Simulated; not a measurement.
# SiO2 (P3_221): the host for defect calculations, part 2 of 3

Aim: the runs on the perfect crystal SiO2 (P3_221) that a defect calculation needs first.

Plane-wave PAW DFT, PBEsol; relaxation of the defect-free supercell in its symmetry; PAW set soft_1 (the session's first sound run).

So far: Starting point; Defect free supercell relaxed in its symmetry.

## (3) Defect free supercell relaxed from displaced atoms

This step: plane-wave PAW DFT, PBEsol; relaxation of the defect-free supercell from random displacements, a test of the host's stability; PAW set soft_1.

The input, pristine.rattled/input.yaml:

```yaml
crystal:
  lattice:
    - [9.8964740142, 0.0, 0.0]
    - [-4.9482370071, 8.5705979042, 0.0]
    - [0.0, 0.0, 10.882482169]
  atoms:
    - { symbol: Si, position: [0.0, 0.2351313908, 0.1666666666] }
    - { symbol: Si, position: [0.2648686092, 0.2648686092, 0.0] }
    - { symbol: Si, position: [0.2351313908, 0.0, 0.3333333334] }
    - { symbol: O, position: [0.0726788064, 0.3664325837, 0.2739904843] }
    - { symbol: O, position: [0.2937537774, 0.4273211936, 0.440657151] }
    - { symbol: O, position: [0.1335674163, 0.2062462226, 0.1073238176] }
    - { symbol: O, position: [0.2062462226, 0.1335674163, 0.3926761824] }
    - { symbol: O, position: [0.4273211936, 0.2937537774, 0.059342849] }
    - { symbol: O, position: [0.3664325837, 0.0726788064, 0.2260095157] }
    - { symbol: Si, position: [0.0, 0.2351313908, 0.6666666666] }
    - { symbol: Si, position: [0.2648686092, 0.2648686092, 0.5] }
    - { symbol: Si, position: [0.2351313908, 0.0, 0.8333333333] }
    - { symbol: O, position: [0.0726788064, 0.3664325837, 0.7739904843] }
    - { symbol: O, position: [0.2937537774, 0.4273211936, 0.940657151] }
    - { symbol: O, position: [0.1335674163, 0.2062462226, 0.6073238176] }
    - { symbol: O, position: [0.2062462226, 0.1335674163, 0.8926761824] }
    - { symbol: O, position: [0.4273211936, 0.2937537774, 0.559342849] }
    - { symbol: O, position: [0.3664325837, 0.0726788064, 0.7260095157] }
    - { symbol: Si, position: [0.0, 0.7351313908, 0.1666666666] }
    - { symbol: Si, position: [0.2648686092, 0.7648686092, 0.0] }
    - { symbol: Si, position: [0.2351313908, 0.5, 0.3333333334] }
    - { symbol: O, position: [0.0726788064, 0.8664325837, 0.2739904843] }
    - { symbol: O, position: [0.2937537774, 0.9273211936, 0.440657151] }
    - { symbol: O, position: [0.1335674163, 0.7062462226, 0.1073238176] }
    - { symbol: O, position: [0.2062462226, 0.6335674163, 0.3926761824] }
    - { symbol: O, position: [0.4273211936, 0.7937537774, 0.059342849] }
    - { symbol: O, position: [0.3664325837, 0.5726788064, 0.2260095157] }
    - { symbol: Si, position: [0.0, 0.7351313908, 0.6666666666] }
    - { symbol: Si, position: [0.2648686092, 0.7648686092, 0.5] }
    - { symbol: Si, position: [0.2351313908, 0.5, 0.8333333333] }
    - { symbol: O, position: [0.0726788064, 0.8664325837, 0.7739904843] }
    - { symbol: O, position: [0.2937537774, 0.9273211936, 0.940657151] }
    - { symbol: O, position: [0.1335674163, 0.7062462226, 0.6073238176] }
    - { symbol: O, position: [0.2062462226, 0.6335674163, 0.8926761824] }
    - { symbol: O, position: [0.4273211936, 0.7937537774, 0.559342849] }
    - { symbol: O, position: [0.3664325837, 0.5726788064, 0.7260095157] }
    - { symbol: Si, position: [0.5, 0.2351313908, 0.1666666666] }
    - { symbol: Si, position: [0.7648686092, 0.2648686092, 0.0] }
    - { symbol: Si, position: [0.7351313908, 0.0, 0.3333333334] }
    - { symbol: O, position: [0.5726788064, 0.3664325837, 0.2739904843] }
    - { symbol: O, position: [0.7937537774, 0.4273211936, 0.440657151] }
    - { symbol: O, position: [0.6335674163, 0.2062462226, 0.1073238176] }
    - { symbol: O, position: [0.7062462226, 0.1335674163, 0.3926761824] }
    - { symbol: O, position: [0.9273211936, 0.2937537774, 0.059342849] }
    - { symbol: O, position: [0.8664325837, 0.0726788064, 0.2260095157] }
    - { symbol: Si, position: [0.5, 0.2351313908, 0.6666666666] }
    - { symbol: Si, position: [0.7648686092, 0.2648686092, 0.5] }
    - { symbol: Si, position: [0.7351313908, 0.0, 0.8333333333] }
    - { symbol: O, position: [0.5726788064, 0.3664325837, 0.7739904843] }
    - { symbol: O, position: [0.7937537774, 0.4273211936, 0.940657151] }
    - { symbol: O, position: [0.6335674163, 0.2062462226, 0.6073238176] }
    - { symbol: O, position: [0.7062462226, 0.1335674163, 0.8926761824] }
    - { symbol: O, position: [0.9273211936, 0.2937537774, 0.559342849] }
    - { symbol: O, position: [0.8664325837, 0.0726788064, 0.7260095157] }
    - { symbol: Si, position: [0.5, 0.7351313908, 0.1666666666] }
    - { symbol: Si, position: [0.7648686092, 0.7648686092, 0.0] }
    - { symbol: Si, position: [0.7351313908, 0.5, 0.3333333334] }
    - { symbol: O, position: [0.5726788064, 0.8664325837, 0.2739904843] }
    - { symbol: O, position: [0.7937537774, 0.9273211936, 0.440657151] }
    - { symbol: O, position: [0.6335674163, 0.7062462226, 0.1073238176] }
    - { symbol: O, position: [0.7062462226, 0.6335674163, 0.3926761824] }
    - { symbol: O, position: [0.9273211936, 0.7937537774, 0.059342849] }
    - { symbol: O, position: [0.8664325837, 0.5726788064, 0.2260095157] }
    - { symbol: Si, position: [0.5, 0.7351313908, 0.6666666666] }
    - { symbol: Si, position: [0.7648686092, 0.7648686092, 0.5] }
    - { symbol: Si, position: [0.7351313908, 0.5, 0.8333333333] }
    - { symbol: O, position: [0.5726788064, 0.8664325837, 0.7739904843] }
    - { symbol: O, position: [0.7937537774, 0.9273211936, 0.940657151] }
    - { symbol: O, position: [0.6335674163, 0.7062462226, 0.6073238176] }
    - { symbol: O, position: [0.7062462226, 0.6335674163, 0.8926761824] }
    - { symbol: O, position: [0.9273211936, 0.7937537774, 0.559342849] }
    - { symbol: O, position: [0.8664325837, 0.5726788064, 0.7260095157] }
basis:
  ecutwfc: 420
  xc_grid: 2
hamiltonian:
  xc: pbesol
  pseudopotentials: { kind: paw, paw: { folder: soft_1 }, xc_functional: pbe }
kpoints:
  mp_grid: { grid: [1, 1, 1] }
scf:
  occupations: { method: fermi_dirac, width: 0.01 }
  max_iter: 100
  lower_state_search: "off"
output:
  forces: true
relax:
  f_tol: 0.015
  max_steps: 120
  random_displacement: { amplitude: 0.06, seed: 6618 }
checkpoint:
  write: "../pristine.rattled.run"
  compress: false
  write_wavefunctions: false
  write_every: 100000
```

Run with:

```
$ dft run input.yaml --threads 8 --pin off --max-ram 18841MiB --backend cpu --events-out ev --progress --plain --runs-dir out
```

Numbers of over 12 decimals in the logs are rounded to 6 here.

What it wrote:

```text
[...]
Crystal: 72 atoms, lattice volume = 923.038 Å³
Basis set: ecut = 420 eV, 18049 PW (Γ), exchange–correlation on 144×144×150 points (8 copies of the dense FFT grid, shifted against one another)
Bands: 264, of which v1, the nominal top of the filled ones, is band 192 counted from 1 (191 counted from 0)
Symmetry: 1 space group operations
k-points: 1
[...]
SCF iter   1: F=—  HF=-41949.815001 eV  |F-HF|=—  |Δ(HF+E_count)|=         —  Δρ=1.23e-1  dr2=1.27e2  ethr=3.10e-3  ⟨swp⟩=6.0  Hψ=1179  notcnv=0  defer=33
[...]
SCF iter   9: F=-41914.229566 eV  HF=-41914.229566 eV  |F-HF|=1.75e-8  |Δ(HF+E_count)|=   2.61e-5  Δρ=1.48e-5  dr2=1.52e-6  ethr=1.46e-9  ⟨swp⟩=5.0  Hψ=977  notcnv=0
SCF 1 converged in 9 iterations: F = -41914.229566 eV  dr2 = 1.52e-6
[...]
relax step   1: F+E_penalty+E_count = -41914.22956617 eV  Δ(F+E_penalty+E_count) = +0.000e0 eV  max|allowed force component| = 5.656e0 eV/Å  Δτ_max = 0.0000 Å  (9 SCF iters, dr2 threshold 5.63e-6 eV, accepted)
[... the SCF cycles and remarks between the steps are left out from here to the last step ...]
relax step   2: F+E_penalty+E_count = -41917.08843268 eV  Δ(F+E_penalty+E_count) = -2.859e0 eV  max|allowed force component| = 3.348e0 eV/Å  Δτ_max = 0.0452 Å  (5 SCF iters, dr2 threshold 1.00e-4 eV, accepted)
relax step   3: F+E_penalty+E_count = -41918.96349702 eV  Δ(F+E_penalty+E_count) = -1.875e0 eV  max|allowed force component| = 6.277e-2 eV/Å  Δτ_max = 0.0604 Å  (6 SCF iters, dr2 threshold 1.00e-4 eV, accepted)
relax step   4: F+E_penalty+E_count = -41918.96351680 eV  Δ(F+E_penalty+E_count) = -1.978e-5 eV  max|allowed force component| = 6.207e-2 eV/Å  Δτ_max = 0.0000 Å  (5 SCF iters, accepted)
relax step   5: F+E_penalty+E_count = -41918.96839857 eV  Δ(F+E_penalty+E_count) = -4.882e-3 eV  max|allowed force component| = 3.536e-3 eV/Å  Δτ_max = 0.0218 Å  (7 SCF iters, dr2 threshold 2.41e-7 eV, accepted)
[...]
SCF iter   3: F=-41918.968399 eV  HF=-41918.968399 eV  |F-HF|=1.25e-8  |Δ(HF+E_count)|=   1.87e-8  Δρ=7.78e-7  dr2=7.22e-9  ethr=4.95e-12  ⟨swp⟩=2.0  Hψ=708  notcnv=0
SCF 6 converged in 3 iterations: F = -41918.968399 eV  dr2 = 7.22e-9
relax step   6: F+E_penalty+E_count = -41918.96839860 eV  Δ(F+E_penalty+E_count) = -2.387e-8 eV  max|allowed force component| = 3.540e-3 eV/Å  Δτ_max = 0.0000 Å  (3 SCF iters, accepted)
SCF converged after 3 iterations
Free energy (F): -41918.968399 eV
[...]
Internal energy: -41918.968399 eV  (E = F + TS)
E sigma→0 (E₀):  -41918.968399 eV
Fermi energy:    5.097355 eV
[...]
--- Forces (eV/Å), atoms counted from 1 ---
  atom   1  Si     0.00043238     0.00030441     0.00085564
  atom   2  Si    -0.00050760    -0.00112265    -0.00083154
  atom   3  Si     0.00012830     0.00195832    -0.00076235
  atom   4  O     -0.00124241     0.00081171     0.00010414
  atom   5  O     -0.00353997     0.00022224     0.00127878
  atom   6  O      0.00061792     0.00001165    -0.00068677
  atom   7  O     -0.00195822     0.00125322    -0.00148951
  atom   8  O      0.00039592     0.00038975     0.00002079
  atom   9  O      0.00045573    -0.00109814     0.00043911
  atom  10  Si    -0.00120917     0.00025863     0.00069130
  atom  11  Si    -0.00039611     0.00048624    -0.00046589
  atom  12  Si     0.00182422    -0.00157855    -0.00041258
  atom  13  O      0.00061674    -0.00051417     0.00089848
  atom  14  O      0.00216987     0.00158812    -0.00147601
  atom  15  O      0.00016302    -0.00094688     0.00051743
  atom  16  O      0.00052493    -0.00026264     0.00184360
  atom  17  O      0.00024104    -0.00114741     0.00036209
  atom  18  O      0.00085032     0.00016657    -0.00020874
  atom  19  Si    -0.00112437     0.00122304    -0.00013284
  atom  20  Si    -0.00016463    -0.00149321     0.00014320
  atom  21  Si     0.00172329    -0.00109929    -0.00047667
  atom  22  O     -0.00107211    -0.00052992    -0.00107858
  atom  23  O     -0.00128703     0.00012847     0.00014997
  atom  24  O     -0.00005099     0.00121591     0.00024926
  atom  25  O     -0.00029206     0.00280627    -0.00063504
  atom  26  O     -0.00018055     0.00074519     0.00009722
  atom  27  O      0.00134960    -0.00007385     0.00049729
  atom  28  Si    -0.00064716    -0.00031008    -0.00005145
  atom  29  Si    -0.00083710    -0.00120004     0.00060993
  atom  30  Si     0.00090364    -0.00000933     0.00022573
  atom  31  O      0.00118244    -0.00062639     0.00215403
  atom  32  O      0.00185546     0.00159308    -0.00074667
  atom  33  O      0.00075240    -0.00140153     0.00031345
  atom  34  O     -0.00122242    -0.00042185     0.00106335
  atom  35  O     -0.00003559     0.00050987    -0.00013621
  atom  36  O     -0.00139593    -0.00046127     0.00024824
  atom  37  Si    -0.00076268     0.00045394     0.00095456
  atom  38  Si     0.00000999    -0.00199137    -0.00020356
  atom  39  Si     0.00072409     0.00087123     0.00000904
  atom  40  O     -0.00023946     0.00004144    -0.00045502
[...]
atom  61  O      0.00069463     0.00046405     0.00109914
  atom  62  O      0.00029587    -0.00033487    -0.00094150
  atom  63  O     -0.00048589    -0.00090445    -0.00033123
  atom  64  Si    -0.00136678    -0.00035891    -0.00095168
  atom  65  Si    -0.00120426    -0.00115689     0.00023896
  atom  66  Si     0.00093049    -0.00048928     0.00047503
  atom  67  O     -0.00189030    -0.00013829     0.00021277
  atom  68  O     -0.00171744     0.00024372    -0.00077371
  atom  69  O      0.00055133    -0.00043754    -0.00087004
  atom  70  O     -0.00040903    -0.00027524    -0.00034319
  atom  71  O      0.00092693     0.00146691     0.00204058
  atom  72  O      0.00041379    -0.00114262     0.00045484
  max |Σ_I F_I| component: 3.72e-6 eV/Å
--- Relaxed structure (6 steps of the walk, 6 accepted, 0 SCFs on fresh bases) ---
  F+E_penalty+E_count = -41918.96839860 eV   max|allowed force component| = 3.540e-3 eV/Å
  atoms:
    - { symbol: Si, position: [-0.000696, 0.235320, 0.166539] }
    - { symbol: Si, position: [0.264084, 0.265204, -0.000145] }
    - { symbol: Si, position: [0.234858, -1.0257932564626618e-5, 0.333126] }
    - { symbol: O, position: [0.072110, 0.366514, 0.273902] }
    - { symbol: O, position: [0.294023, 0.427370, 0.439872] }
    - { symbol: O, position: [0.132581, 0.206157, 0.107013] }
    - { symbol: O, position: [0.205735, 0.133171, 0.392867] }
    - { symbol: O, position: [0.426518, 0.294213, 0.059279] }
    - { symbol: O, position: [0.366035, 0.072913, 0.225752] }
    - { symbol: Si, position: [-0.000203, 0.235707, 0.666379] }
    - { symbol: Si, position: [0.264650, 0.265025, 0.499725] }
    - { symbol: Si, position: [0.234479, 0.000570, 0.833100] }
    - { symbol: O, position: [0.072532, 0.367439, 0.773348] }
    - { symbol: O, position: [0.292954, 0.427686, 0.940639] }
    - { symbol: O, position: [0.133206, 0.206755, 0.606877] }
    - { symbol: O, position: [0.205516, 0.134072, 0.892421] }
    - { symbol: O, position: [0.427042, 0.294160, 0.559314] }
    - { symbol: O, position: [0.366267, 0.073184, 0.726164] }
    - { symbol: Si, position: [-0.000684, 0.735188, 0.166590] }
    - { symbol: Si, position: [0.264043, 0.765226, -0.000280] }
    - { symbol: Si, position: [0.234637, 0.500034, 0.333132] }
    - { symbol: O, position: [0.072357, 0.866552, 0.273815] }
    - { symbol: O, position: [0.293971, 0.927313, 0.440051] }
    - { symbol: O, position: [0.132444, 0.705980, 0.106818] }
    - { symbol: O, position: [0.205386, 0.633040, 0.393059] }
    - { symbol: O, position: [0.426546, 0.794538, 0.059229] }
    - { symbol: O, position: [0.365651, 0.573106, 0.225660] }
    - { symbol: Si, position: [-0.000352, 0.735763, 0.666336] }
    - { symbol: Si, position: [0.264541, 0.764947, 0.499898] }
    - { symbol: Si, position: [0.234827, 0.500572, 0.833143] }
    - { symbol: O, position: [0.072125, 0.867479, 0.773337] }
    - { symbol: O, position: [0.292689, 0.927610, 0.940475] }
    - { symbol: O, position: [0.133226, 0.706830, 0.607146] }
    - { symbol: O, position: [0.205781, 0.634090, 0.892320] }
    - { symbol: O, position: [0.426931, 0.793930, 0.559369] }
    - { symbol: O, position: [0.366729, 0.573180, 0.726288] }
    - { symbol: Si, position: [0.499334, 0.235423, 0.166347] }
    - { symbol: Si, position: [0.764433, 0.265319, -0.000204] }
    - { symbol: Si, position: [0.734416, 0.000121, 0.333073] }
    - { symbol: O, position: [0.572043, 0.366747, 0.273624] }
    - { symbol: O, position: [0.793027, 0.427291, 0.440450] }
    - { symbol: O, position: [0.632741, 0.206501, 0.106789] }
    - { symbol: O, position: [0.705459, 0.133523, 0.392605] }
    - { symbol: O, position: [0.926769, 0.294403, 0.059473] }
    - { symbol: O, position: [0.865776, 0.072840, 0.225822] }
    - { symbol: Si, position: [0.499703, 0.235480, 0.666581] }
    - { symbol: Si, position: [0.764211, 0.264906, 0.499837] }
    - { symbol: Si, position: [0.735109, 0.000565, 0.833173] }
    - { symbol: O, position: [0.572557, 0.367092, 0.773628] }
    - { symbol: O, position: [0.793618, 0.427779, 0.940306] }
    - { symbol: O, position: [0.632911, 0.206129, 0.607148] }
    - { symbol: O, position: [0.705961, 0.133889, 0.892608] }
    - { symbol: O, position: [0.926721, 0.294017, 0.559168] }
    - { symbol: O, position: [0.866748, 0.073323, 0.726135] }
    - { symbol: Si, position: [0.499146, 0.735551, 0.166319] }
    - { symbol: Si, position: [0.764214, 0.765161, -9.807807149311372e-5] }
    - { symbol: Si, position: [0.734438, 0.500039, 0.333185] }
    - { symbol: O, position: [0.571931, 0.866836, 0.273625] }
    - { symbol: O, position: [0.793178, 0.927338, 0.440179] }
    - { symbol: O, position: [0.632389, 0.706355, 0.106786] }
    - { symbol: O, position: [0.705344, 0.633444, 0.392542] }
    - { symbol: O, position: [0.926445, 0.794111, 0.059677] }
    - { symbol: O, position: [0.866014, 0.572751, 0.226089] }
    - { symbol: Si, position: [0.499904, 0.735545, 0.666601] }
    - { symbol: Si, position: [0.764327, 0.764993, 0.499662] }
    - { symbol: Si, position: [0.734916, 0.500539, 0.833124] }
    - { symbol: O, position: [0.572754, 0.867257, 0.773570] }
    - { symbol: O, position: [0.793621, 0.927709, 0.940419] }
    - { symbol: O, position: [0.633217, 0.706424, 0.607105] }
    - { symbol: O, position: [0.705731, 0.633791, 0.892663] }
    - { symbol: O, position: [0.926889, 0.794062, 0.558861] }
    - { symbol: O, position: [0.866389, 0.573401, 0.725971] }
```

Run time: 9 s. Hardware: 8 threads of Intel Xeon 6975P-C (Granite Rapids), shared host; peak memory 1.1 GiB; 58 s of CPU time.

The steps of the relaxation:

```
step  energy less that of the first step (eV)  largest force component (eV/Å)
   1                                   0.0000                          5.6562
   2                                  -2.8589                          3.3479
   3                                  -4.7339                          0.0628
   4                                  -4.7340                          0.0621
   5                                  -4.7388                          0.0035
   6                                  -4.7388                          0.0035
```

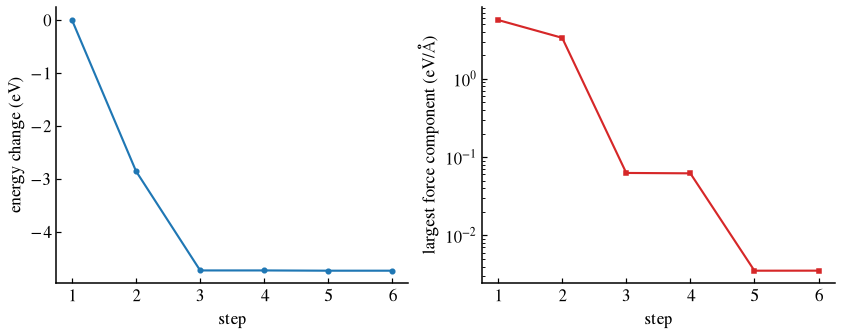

Energy and largest force along the relaxation.

The atoms that moved most (Å, from the sites as typed, ahead of the random displacement, the mean shift of all atoms taken out):

```
atom      dx      dy      dz  length
  O5   0.009  -0.002  -0.006   0.011
 O23   0.008  -0.003  -0.004   0.010
 O25   0.000  -0.007   0.006   0.010
 O31  -0.004   0.006  -0.005   0.009
 O36   0.007   0.002   0.005   0.009
  O7   0.003  -0.006   0.004   0.008
 O54   0.006   0.003   0.004   0.008
 O13   0.000   0.006  -0.005   0.008
```

The relaxation ends 66 meV an atom lower than the displaced start, with a largest force component of 0.0035 eV/Å.

## (4) Host on a dense mesh

This step: plane-wave PAW DFT, PBEsol; single point of the defect-free host, a test of the k-point sampling; PAW set soft_1.

System of this step: SiO2 (P3_221). Symmetry: P3_221, No. 154, trigonal system. Conventional cell: a = 4.948 Å, b = 4.948 Å, c = 5.441 Å, α = 90.00°, β = 90.00°, γ = 120.00°. Nearest to Si lie 4 O at 1.62 Å. Nearest to O lie 2 Si at 1.62 Å. Farther neighbours and most contacts between anions are not listed.

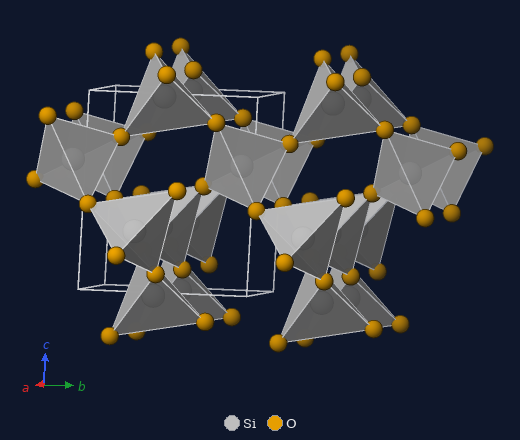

The cell of this step (silicon light grey, oxygen orange). 2×2×1 cells are drawn. Some periodic images of atoms are drawn too.

The input, dense/input.yaml:

```yaml
crystal:
  lattice:
    - [4.9482370071, 0.0, 0.0]
    - [-2.4741185036, 4.2852989521, 0.0]
    - [0.0, 0.0, 5.4412410845]
  atoms:
    - { symbol: Si, position: [0.0, 0.4702627816, 0.3333333333] }
    - { symbol: Si, position: [0.5297372184, 0.5297372184, 0.0] }
    - { symbol: Si, position: [0.4702627816, 0.0, 0.6666666667] }
    - { symbol: O, position: [0.1453576127, 0.7328651674, 0.5479809686] }
    - { symbol: O, position: [0.5875075547, 0.8546423873, 0.8813143019] }
    - { symbol: O, position: [0.2671348326, 0.4124924453, 0.2146476353] }
    - { symbol: O, position: [0.4124924453, 0.2671348326, 0.7853523647] }
    - { symbol: O, position: [0.8546423873, 0.5875075547, 0.1186856981] }
    - { symbol: O, position: [0.7328651674, 0.1453576127, 0.4520190314] }
basis:
  ecutwfc: 420
  xc_grid: 2
hamiltonian:
  xc: pbesol
  pseudopotentials: { kind: paw, paw: { folder: soft_1 }, xc_functional: pbe }
kpoints:
  mp_grid: { grid: [7, 7, 5] }
scf:
  occupations: { method: fermi_dirac, width: 0.01 }
  max_iter: 100
  lower_state_search: "off"
checkpoint:
  write: "../dense.run"
  compress: false
  write_wavefunctions: false
  write_every: 100000
```

What it wrote:

```text
[...]
Crystal: 9 atoms, lattice volume = 115.380 Å³
Basis set: ecut = 420 eV, 2221 PW (Γ), exchange–correlation on 72×72×80 points (8 copies of the dense FFT grid, shifted against one another)
Bands: 33, of which v1, the nominal top of the filled ones, is band 24 counted from 1 (23 counted from 0)
Symmetry: 6 space group operations
[...]
k-points: 32 of 245 (time reversal used)
[...]
SCF iter   1: F=—  HF=-5244.195921 eV  |F-HF|=—  |Δ(HF+E_count)|=         —  Δρ=1.22e-1  dr2=1.55e1  ethr=3.10e-3  ⟨swp⟩=7.0  Hψ=5505  notcnv=0
[...]
SCF iter   5: F=—  HF=-5239.876705 eV  |F-HF|=—  |Δ(HF+E_count)|=   4.70e-3  Δρ=3.55e-4  dr2=1.90e-4  ethr=5.24e-6  ⟨swp⟩=3.3  Hψ=2056  notcnv=0  defer=45
automatic band count: iteration 5 solves 32 bands in place of 33: the levels show a gap, and the empty bands left out lie too high to hold charge; the band table lists the bands solved (type scf.n_extra_bands for more)
SCF iter   6: F=—  HF=-5239.876984 eV  |F-HF|=—  |Δ(HF+E_count)|=   2.79e-4  Δρ=8.97e-5  dr2=1.41e-5  ethr=3.96e-7  ⟨swp⟩=2.2  Hψ=1826  notcnv=0  defer=45
[...]
SCF iter   8: F=-5239.876995 eV  HF=-5239.876995 eV  |F-HF|=1.33e-8  |Δ(HF+E_count)|=   7.12e-7  Δρ=3.06e-6  dr2=1.18e-8  ethr=2.08e-10  ⟨swp⟩=3.0  Hψ=2488  notcnv=0
SCF 1 converged in 8 iterations: F = -5239.876995 eV  dr2 = 1.18e-8
[...]
SCF converged after 8 iterations
Free energy (F): -5239.876995 eV
[...]
Internal energy: -5239.876995 eV  (E = F + TS)
E sigma→0 (E₀):  -5239.876995 eV
Fermi energy:    5.115664 eV
[...]
```

Run time: 1.1 s. Hardware: 8 threads; peak memory 0.54 GiB; 7 s of CPU time.

Reading the cycles: dr2 is the Hartree energy of the density residual (eV), the measure of convergence; HF is the Harris–Foulkes estimate of the energy, which meets the free energy F at convergence.

(Part 2 of 3 ends here.)

[Logs are printed without paths, hosts, clocks, repeated set-up lines and the standing remarks that a program may print on its own settings, such as how far it seeks lower states.]

[Hosts, paths, dates, database ids (printed as entryN), source tags and the programs' standing remarks are cut or masked in the printed files.]

[Runs of the host that timed out are not shown.]

[For some hosts the program warned that the k-mesh of the response run may be too coarse for force constants and the static dielectric constant; such warnings are not always shown.]
